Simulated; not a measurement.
System: Hf₃Si₂, space group P4/mbm (No. 127).

Input file:
```
crystal:
  lattice:
    - [6.9729765703, 0.0, 0.0]
    - [0.0, 6.9729765703, 0.0]
    - [0.0, 0.0, 3.6165510572]
  atoms:
    - { symbol: Hf, position: [0.673539535, 0.826460465, 0.5] }
    - { symbol: Hf, position: [0.826460465, 0.326460465, 0.5] }
    - { symbol: Hf, position: [0.326460465, 0.173539535, 0.5] }
    - { symbol: Hf, position: [0.173539535, 0.673539535, 0.5] }
    - { symbol: Hf, position: [0.5, 0.5, 0.0] }
    - { symbol: Hf, position: [0.0, 0.0, 0.0] }
    - { symbol: Si, position: [0.6239430458, 0.1239430458, 0.0] }
    - { symbol: Si, position: [0.8760569542, 0.6239430458, 0.0] }
    - { symbol: Si, position: [0.1239430458, 0.3760569542, 0.0] }
    - { symbol: Si, position: [0.3760569542, 0.8760569542, 0.0] }
basis:
  ecutwfc: 420
kpoints:
  mp_grid: { grid: [6, 6, 10] }
hamiltonian:
  xc: pbesol
scf:
  occupations: { method: fermi_dirac, width: 0.15 }
output:
  forces: true
  stress: true
  eigenvalues: true
elastic:
  mode: relaxed_ion
  amplitude: 0.005
  stencil: two_point
```

Run as:
```bash
dft run input.yaml --threads 4 --pin off --max-ram 12288MiB --backend cpu --events-out ev --progress --plain --runs-dir out
```

Computed with an electronic-structure code: elastic stress-strain coefficients at zero temperature from small strains of the given cell, Voigt order xx yy zz yz xz xy, Cartesian axes of the cell vectors; plane waves with PAW datasets, Γ-centred k mesh. Level: PBEsol, no spin polarisation.

| setting | value |
| --- | --- |
| wave cutoff | 420 eV |
| k mesh | 6×6×10 |
| occupations | Fermi–Dirac |
| smearing width | 0.15 eV |
| ions | relaxed |
| strain amplitude | 0.005 |

Describe the result: the stiffness matrix in Voigt order.

All six eigenvalues of the matrix are positive (the least is 95.2 GPa), so the crystal is mechanically stable. Over all directions E runs from 155 to 292 GPa, a ratio of 1.89. E is 258 GPa along x, 258 GPa along y and 155 GPa along z, and 271 GPa along the body diagonal x + y + z. The Hill averages are K = 151 GPa and G = 102 GPa, Poisson's ratio 0.22; K/G = 1.47, below Pugh's empirical 1.75, a sign of brittle behaviour.

Stiffness matrix C (GPa), Voigt order:
|  | xx | yy | zz | yz | xz | xy |
| --- | --- | --- | --- | --- | --- | --- |
| xx | 308.8 | 65.0 | 102.6 | 0.0 | 0.0 | 0.0 |
| yy | 65.0 | 308.8 | 102.6 | 0.0 | 0.0 | 0.0 |
| zz | 102.7 | 102.7 | 211.3 | 0.0 | 0.0 | 0.0 |
| yz | 0.0 | 0.0 | 0.0 | 124.4 | 0.0 | 0.0 |
| xz | 0.0 | 0.0 | 0.0 | 0.0 | 124.4 | 0.0 |
| xy | 0.0 | 0.0 | 0.0 | 0.0 | 0.0 | 95.2 |

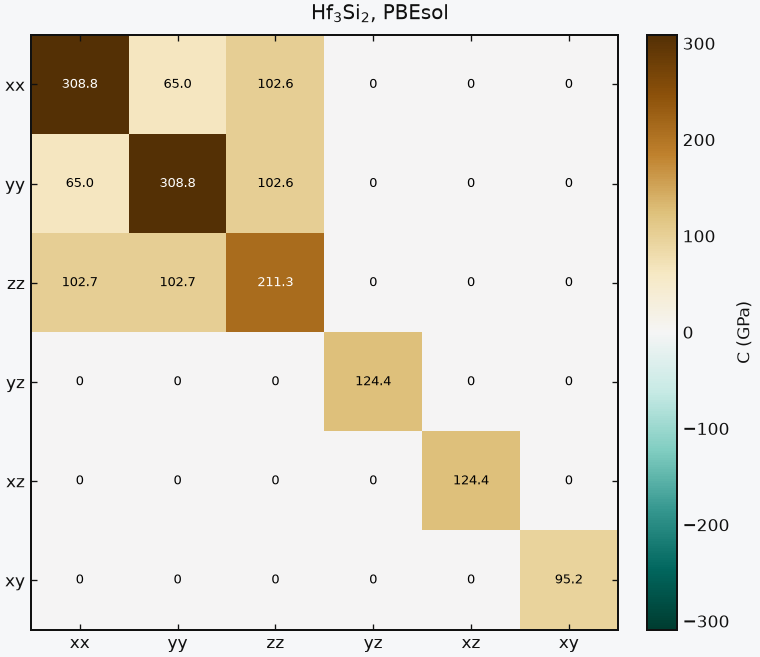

Note: metal sensitive to the k mesh.

The PBEsol elastic-constant run behind this (10 atoms in its input) took 14 min of wall time on 4 threads of Intel Xeon Platinum 8559C (Emerald Rapids), with a peak memory of 2.4 GiB. The host was shared, and the program was a development build.
